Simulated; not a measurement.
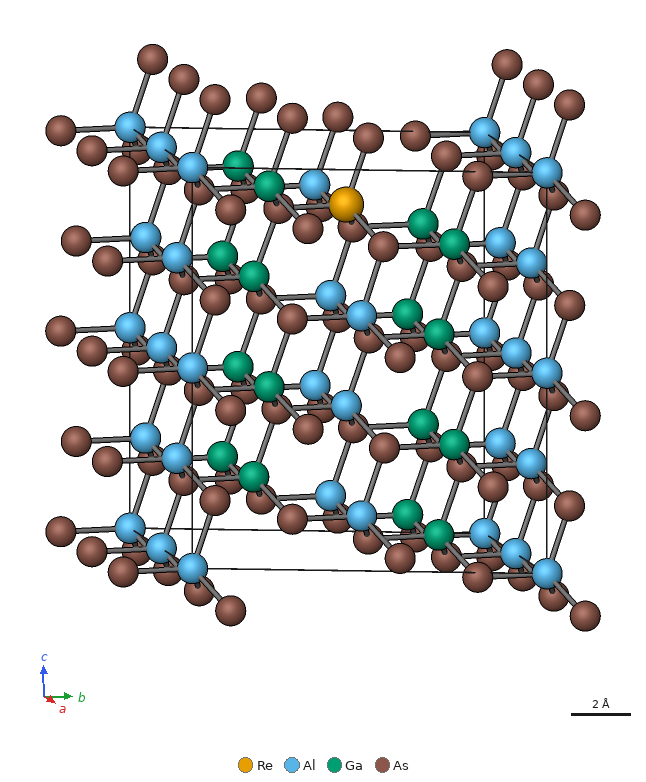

Fig. 1: The structure (ball-and-stick view of the cell of the calculation, seen slightly off an axis; bonded neighbours outside the cell are drawn too). An atom can appear more than once, as a periodic image.

## Single-point calculation, with input and output: Al15Ga16ReAs32 (part 1 of 3)

System: Al15Ga16ReAs32 (defect cell, 64 atoms in the cell).
Method: DFT PBE, scalar-relativistic, plane waves, PAW, spin-polarised.

The structure derives from a Materials Project entry.

The input
```yaml
crystal:
  lattice:
    - [-8.022645, 0.0, 1.0e-06]
    - [2.005661, 1.157969, -13.091757]
    - [1.0e-06, -13.895629, 1.0e-06]
  atoms:
    - { symbol: Re, position: [0.6257208697, 0.4999187207, 0.8764616479], spin: 0.2 }
    - { symbol: Al, position: [0.1251178928, 0.4990000608, 0.8753177606] }
    - { symbol: Al, position: [0.3761725607, 0.4998916502, 0.6242696166] }
    - { symbol: Al, position: [0.2502487644, 0.0004621148, 0.7500590957] }
    - { symbol: Al, position: [0.8731758688, 0.4993753896, 0.6237271635] }
    - { symbol: Al, position: [0.7504885728, 0.0006330621, 0.7497197441] }
    - { symbol: Al, position: [0.1244646218, 0.5002609363, 0.3748175726] }
    - { symbol: Al, position: [0.0001812953, 0.0003023117, 0.4999216248] }
    - { symbol: Al, position: [0.6245860384, 0.5001705059, 0.3748491862] }
    - { symbol: Al, position: [0.4997669663, 0.0011344414, 0.5000083613] }
    - { symbol: Al, position: [0.8758526313, 0.4993508509, 0.1247289691] }
    - { symbol: Al, position: [0.749782619, -2.20351e-05, 0.2493905807] }
    - { symbol: Al, position: [0.3725362018, 0.5000720339, 0.1249460706] }
    - { symbol: Al, position: [0.2499288664, 0.0001744814, 0.2496921945] }
    - { symbol: Al, position: [0.4999530876, 0.0003349048, -0.0001286657] }
    - { symbol: Al, position: [-0.0001458014, 0.0006289905, -0.0003310447] }
    - { symbol: Ga, position: [0.8126966037, 0.2496876299, 0.9376636252] }
    - { symbol: Ga, position: [0.3130950759, 0.2500132245, 0.9377710178] }
    - { symbol: Ga, position: [0.5628962431, 0.2505676201, 0.6876279705] }
    - { symbol: Ga, position: [0.4380450296, 0.7495480379, 0.8126230903] }
    - { symbol: Ga, position: [0.0633508895, 0.2499781795, 0.6875961675] }
    - { symbol: Ga, position: [0.9367879882, 0.749902453, 0.8122297452] }
    - { symbol: Ga, position: [0.3124372092, 0.2497226887, 0.4373446113] }
    - { symbol: Ga, position: [0.1877257446, 0.7498139288, 0.5625217396] }
    - { symbol: Ga, position: [0.8127696122, 0.2491984548, 0.4370554561] }
    - { symbol: Ga, position: [0.6877673477, 0.7504626804, 0.5626292377] }
    - { symbol: Ga, position: [0.0627235061, 0.2494120356, 0.1876070698] }
    - { symbol: Ga, position: [0.9375598835, 0.7495565636, 0.3124781148] }
    - { symbol: Ga, position: [0.5627220363, 0.2497776662, 0.1878032787] }
    - { symbol: Ga, position: [0.437576504, 0.7501000617, 0.3125826825] }
    - { symbol: Ga, position: [0.6872772769, 0.7500675953, 0.061953924] }
    - { symbol: Ga, position: [0.187172997, 0.7501190905, 0.0622614601] }
    - { symbol: As, position: [0.9533565777, 0.8134559792, 0.9838936775] }
    - { symbol: As, position: [0.4532034031, 0.8132753224, 0.9840806098] }
    - { symbol: As, position: [0.7033404917, 0.8135128658, 0.7341231257] }
    - { symbol: As, position: [0.5801048646, 0.317851255, 0.8599098955], spin: 0.2 }
    - { symbol: As, position: [0.20395881, 0.8128290126, 0.7340087615] }
    - { symbol: As, position: [0.078823978, 0.3124411001, 0.8592257491] }
    - { symbol: As, position: [0.4537249662, 0.8138942666, 0.4843942566] }
    - { symbol: As, position: [0.3287379038, 0.313041894, 0.6088605947] }
    - { symbol: As, position: [0.9537159166, 0.813055786, 0.4840785917] }
    - { symbol: As, position: [0.8289222146, 0.3122408686, 0.6088116232] }
    - { symbol: As, position: [0.2033547117, 0.8129700382, 0.2339989711] }
    - { symbol: As, position: [0.0786425532, 0.3132084159, 0.3590182056] }
    - { symbol: As, position: [0.7033234346, 0.8126421642, 0.2341628986] }
    - { symbol: As, position: [0.5786007972, 0.3130489209, 0.3593744743] }
    - { symbol: As, position: [0.8287565292, 0.3124955119, 0.1094904725] }
    - { symbol: As, position: [0.3285895393, 0.3129367276, 0.1096146093] }
    - { symbol: As, position: [0.7646433481, 0.0614258368, 0.9212232505] }
    - { symbol: As, position: [0.2656148043, 0.0617260078, 0.9216000967] }
    - { symbol: As, position: [0.5155164752, 0.0623164516, 0.6719870828] }
    - { symbol: As, position: [0.3971480369, 0.5597530021, 0.7984288049], spin: 0.2 }
    - { symbol: As, position: [0.0160556925, 0.0618703056, 0.6715107238] }
    - { symbol: As, position: [0.8834486211, 0.5597059996, 0.797827384], spin: 0.2 }
    - { symbol: As, position: [0.2650793764, 0.0617931206, 0.4212589771] }
    - { symbol: As, position: [0.140187546, 0.5617729832, 0.5471224726] }
    - { symbol: As, position: [0.765262686, 0.0611621262, 0.4212211927] }
    - { symbol: As, position: [0.640375719, 0.562395705, 0.5460837913] }
    - { symbol: As, position: [0.0152613011, 0.0614310353, 0.171354507] }
    - { symbol: As, position: [0.8893640256, 0.5615345907, 0.2965012916] }
    - { symbol: As, position: [0.5152669732, 0.0617539686, 0.1714798903] }
    - { symbol: As, position: [0.3905689002, 0.5620684575, 0.296918274] }
    - { symbol: As, position: [0.6391060831, 0.5603728044, 0.0442758229], spin: 0.2 }
    - { symbol: As, position: [0.1396525899, 0.5619288638, 0.0462469351] }
magnetization:
  spin_polarized: true
basis:
  ecutwfc: 420
  fft_grid_basis: typed
kpoints:
  mp_grid: { grid: [2, 1, 1] }
hamiltonian:
  xc: pbe
  pseudopotentials: { kind: paw }
scf:
  occupations: { method: gaussian, width: 0.05 }
output:
  forces: true
  stress: false
  eigenvalues: true
  bader: true
  write_density: true
  volumetric_format: npy
  populations: true
```

Machine: 8 threads of Arm Neoverse V1, 24 GiB of memory available, shared host.

Launched with:
```bash
dft run input.yaml --threads 8 --pin off --max-ram 16384MiB --backend cpu --events-out ev --progress --plain --runs-dir out
```

Output
```
Engine: dft, aarch64-unknown-linux-gnu
Pseudopotentials: kind: paw
Pseudopotential: Re, paw, valence charge 15, recommended cutoff 420 eV (normal), Re.paw
Pseudopotential: Al, paw, valence charge 3, recommended cutoff 420 eV (normal), Al.paw
Pseudopotential: Ga, paw, valence charge 13, recommended cutoff 420 eV (normal), Ga.paw
Pseudopotential: As, paw, valence charge 15, recommended cutoff 420 eV (normal), As.paw
Functional definition: PBE
  parameter kappa = 0.804
  parameter beta = 0.06672455060314922
  exchange = pbe_x(kappa = kappa, mu = beta*pi^2/3)
  correlation = pbe_c(beta = beta)
Crystal: 64 atoms, lattice volume = 1459.465 Å³
Basis set: ecut = 420 eV, 28541 PW (Γ), exchange–correlation on 108×180×192 points (8 copies of the dense FFT grid, shifted against one another)
Bands: 450, of which v1, the nominal top of the filled ones, is band 374 counted from 1 (373 counted from 0)
Symmetry: 1 space group operations
Space group: P1 (ITA 1), of the structure as read, at distance tolerance 1.1e-4 Å
Magnetic group: BNS 1.1 (UNI 1), of the structure as read, at distance tolerance 1.1e-4 Å
k-points: 2
Non-local potential: Re, projectors of the file, l = 0: 3, l = 1: 2, l = 2: 2, l = 3: 1
Non-local potential: Al, projectors of the file, l = 0: 2, l = 1: 2, l = 2: 1
Non-local potential: Ga, projectors of the file, l = 0: 2, l = 1: 2, l = 2: 3, l = 3: 1
Non-local potential: As, projectors of the file, l = 0: 2, l = 1: 2, l = 2: 3, l = 3: 1
PAW form: soft (Blöchl's): semilocal exchange-correlation on the pseudo side does not see the compensation charge
PAW one-centre angular grid: Re, 590 points (default); XC on 64 Gauss nodes
PAW one-centre angular grid: Al, 110 points (default); XC on 64 Gauss nodes
PAW one-centre angular grid: Ga, 590 points (default); XC on 64 Gauss nodes
PAW one-centre angular grid: As, 590 points (default); XC on 64 Gauss nodes
Initial density: superposition of atomic densities (chi_scale 0.1, normalization cell)
Starting moments: Σ|m| = 1 μB on 5 of 64 sites
Initial wavefunctions: pseudopotential atomic-orbital guess
Functional: x = pbe(κ = 0.804, μ = 0.2195149727645171), c = pbe(β = 0.06672455060314922)
SCF iter   1: F=—  HF=-234875.804090 eV  |F-HF|=—  |Δ(HF+E_count)|=         —  Δρ=1.90e-2 (↑1.88e-2 ↓1.90e-2)  dr2=2.52e1  dr2_m=2.14e-2  M=0.054 μB ∫|m|=0.123 μB  β_m=0.30  ethr=3.10e-3  ⟨swp⟩=6.0  Hψ=6404  notcnv=0  defer=9
Mixer restart at iter 1: flushing history
preconditioner: auto → Resta (q_TF=auto, 2.441 Å⁻¹)  ε∞=3.7  [insulator: Δε(μ)=0.103 eV  Ē_g=12.014 eV  σ=0.050 eV  W_gap=0.85  n_scr=360 (ndim 8)  ℏωp=19.9 eV  f_vac=0.000  D(μ)=5.18/eV (n_scr^D=10)  ε∞_Penn≈3.7]
spin=Collinear: Resta preconditioning applied to the charge; magnetization (m = ρ↑ − ρ↓) channel mixes plain (no charge-response kernel on spin).
SCF iter   2: F=—  HF=-234875.486306 eV  |F-HF|=—  |Δ(HF+E_count)|=   3.18e-1  Δρ=1.42e-2 (↑1.40e-2 ↓1.42e-2)  dr2=1.27e1  dr2_m=1.29e-2  M=0.000 μB ∫|m|=0.082 μB  β_m=0.64  ethr=3.10e-3  ⟨swp⟩=2.0  Hψ=2092  notcnv=0  defer=271
SCF iter   3: F=—  HF=-234876.946448 eV  |F-HF|=—  |Δ(HF+E_count)|=    1.46e0  Δρ=3.40e-3 (↑3.37e-3 ↓3.40e-3)  dr2=9.31e-1  dr2_m=1.76e-4  M=-0.000 μB ∫|m|=0.018 μB  β_m=0.61  ethr=1.70e-3  ⟨swp⟩=3.0  Hψ=2302  notcnv=0  defer=278
SCF iter   4: F=—  HF=-234876.810896 eV  |F-HF|=—  |Δ(HF+E_count)|=   1.36e-1  Δρ=1.25e-3 (↑1.24e-3 ↓1.25e-3)  dr2=1.25e-1  dr2_m=1.42e-4  M=-0.000 μB ∫|m|=0.009 μB  β_m=0.72  ethr=1.24e-4  ⟨swp⟩=2.5  Hψ=3594  notcnv=0  defer=276
SCF iter   5: F=—  HF=-234876.872358 eV  |F-HF|=—  |Δ(HF+E_count)|=   6.15e-2  Δρ=5.17e-4 (↑5.17e-4 ↓5.10e-4)  dr2=1.94e-2  dr2_m=2.57e-6  M=-0.000 μB ∫|m|=0.002 μB  β_m=0.69  ethr=1.67e-5  ⟨swp⟩=2.0  Hψ=2668  notcnv=0  defer=276
SCF iter   6: F=—  HF=-234876.882203 eV  |F-HF|=—  |Δ(HF+E_count)|=   9.85e-3  Δρ=2.31e-4 (↑2.29e-4 ↓2.31e-4)  dr2=4.72e-3  dr2_m=5.88e-7  M=-0.000 μB ∫|m|=0.001 μB  β_m=0.79  ethr=2.59e-6  ⟨swp⟩=2.0  Hψ=3292  notcnv=0  defer=276
SCF iter   7: F=—  HF=-234876.888569 eV  |F-HF|=—  |Δ(HF+E_count)|=   6.37e-3  Δρ=7.89e-5 (↑7.74e-5 ↓7.89e-5)  dr2=5.47e-4  dr2_m=8.02e-7  M=-0.000 μB ∫|m|=0.001 μB  β_m=0.88  ethr=6.31e-7  ⟨swp⟩=2.0  Hψ=2640  notcnv=0  defer=276
SCF iter   8: F=—  HF=-234876.889333 eV  |F-HF|=—  |Δ(HF+E_count)|=   7.64e-4  Δρ=2.36e-5 (↑2.36e-5 ↓2.33e-5)  dr2=9.87e-5  dr2_m=9.40e-8  M=-0.000 μB ∫|m|=0.000 μB  β_m=0.79  ethr=7.32e-8  ⟨swp⟩=2.0  Hψ=3260  notcnv=0  defer=276
SCF iter   9: F=—  HF=-234876.888470 eV  |F-HF|=—  |Δ(HF+E_count)|=   8.63e-4  Δρ=8.63e-6 (↑8.54e-6 ↓8.63e-6)  dr2=6.83e-6  dr2_m=8.13e-9  M=-0.000 μB ∫|m|=0.000 μB  β_m=0.87  ethr=1.32e-8  ⟨swp⟩=2.0  Hψ=3260  notcnv=0  defer=276
SCF iter  10: F=—  HF=-234876.888478 eV  |F-HF|=—  |Δ(HF+E_count)|=   8.09e-6  Δρ=2.82e-6 (↑2.79e-6 ↓2.82e-6)  dr2=9.37e-7  dr2_m=1.50e-10  M=-0.000 μB ∫|m|=0.000 μB  β_m=0.78  ethr=9.13e-10  ⟨swp⟩=2.0  Hψ=3236  notcnv=0  defer=276
SCF iter  11: F=—  HF=-234876.888478 eV  |F-HF|=—  |Δ(HF+E_count)|=   1.72e-7  Δρ=1.16e-6 (↑1.10e-6 ↓1.16e-6)  dr2=1.04e-7  dr2_m=1.37e-10  M=0.000 μB ∫|m|=0.000 μB  β_m=0.81  ethr=1.25e-10  ⟨swp⟩=2.0  Hψ=3281  notcnv=0  defer=276
SCF iter  12: F=—  HF=-234876.888478 eV  |F-HF|=—  |Δ(HF+E_count)|=   1.55e-7  Δρ=5.16e-7 (↑5.16e-7 ↓5.16e-7)  dr2=2.39e-8  dr2_m=5.50e-12  M=0.000 μB ∫|m|=0.000 μB  β_m=0.80  ethr=1.38e-11  ⟨swp⟩=2.0  Hψ=3296  notcnv=0  defer=276
SCF iter  13: F=-234876.888478 eV  HF=-234876.888478 eV  |F-HF|=2.53e-9  |Δ(HF+E_count)|=   2.03e-8  Δρ=3.05e-7 (↑3.03e-7 ↓3.05e-7)  dr2=8.59e-9  dr2_m=7.58e-13  M=-0.000 μB ∫|m|=0.000 μB  ethr=3.20e-12  ⟨swp⟩=8.5  Hψ=9480  notcnv=0
SCF 1 converged in 13 iterations: F = -234876.888478 eV  dr2 = 8.59e-9
  greatest PAW one-centre occupation: 0.999 electrons in one spin orbital (limit 2), on the Re atom at site 0 (counted from 0), in its partial waves of l = 0
```

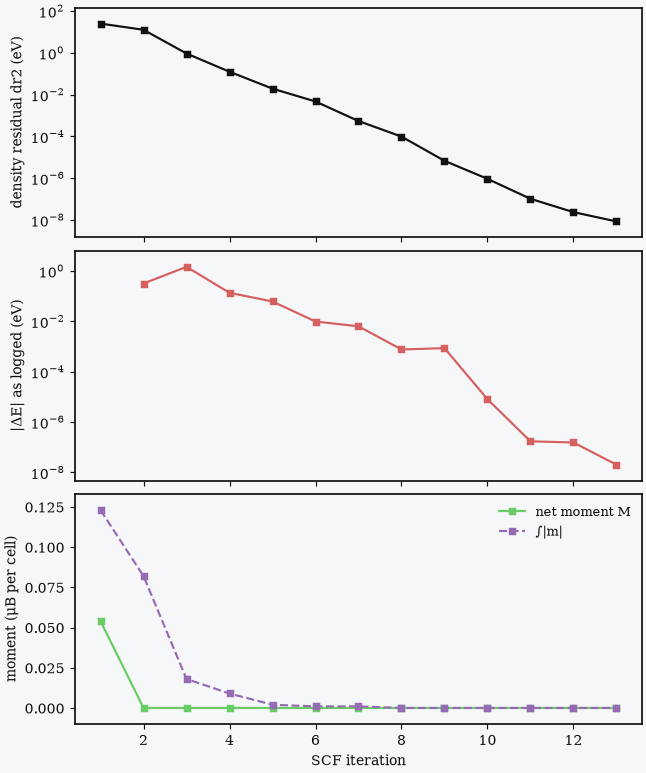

Fig. 2: Convergence of the self-consistent field: density residual dr2, size of the energy change and magnetic moment against the SCF iteration. The residual falls at every step. The net moment stays at 0.0 μB per cell, and ∫|m| falls to zero.

```
WARN: the starting moments were not kept: the SCF closed with an absolute magnetisation of 4.0e-6 μB, where they sum to 1 μB in size (5 sites). That is at most 0.1 of that sum. Measured as dr2_m measures the in/out step, that magnetisation stands 1.2e-12 eV from none, at or under the dr2_threshold of 1.0e-7 eV: it is no larger than a step whose dr2_m would equal this threshold. The system may hold no moment; this SCF shows only that its start led to no more than that. To try another start: raise the starting moments (crystal.atoms[].spin, magnetization.per_species, magnetization.initial_magnetization, or on a non-collinear deck that types none of these the spinor_matrix: blocks that start its atoms; where the total moment is fixed, keep their sum and leave initial_magnetization as it is; typed ones take the place of any that the run laid by itself, positive ones on a crystal's lanthanoids without a Hubbard term where scf.initial_density.shell_occupations: [] is typed) or, if the notice of its spin-set hold's release reads "site moments contracting" or "site moments show no strong build", lengthen the hold (scf.mixing.spin_hold: { on: { confirm: 4 } }). Each may lead to a state that holds a moment. A second SCF, from the converged charge density, with the starting moments and any scf.initial_density.shell_occupations laid on it anew, would have followed, and was not run: the deck does not ask for one (magnetization.retry_lost_moments is false, the default). To let it run, set magnetization.retry_lost_moments: true and run the deck again, where that key's refused combinations let it; where memory then withholds it, that run's warning says so.
SCF converged after 13 iterations
Magnetization: -0.0000 μB (374.0000 up, 374.0000 down)
Absolute magnetization: 0.0000 μB (∫|ρ↑−ρ↓|, with the PAW one-centre terms)
Spin contamination: 0.0000 ħ² per cell (⟨S²⟩ above its minimum at these occupations)
```

Cost: the run behind this (64 atoms in its input) took 3.7 min of wall time on 8 threads of Arm Neoverse V1. The machine was shared, and the program was a development build.
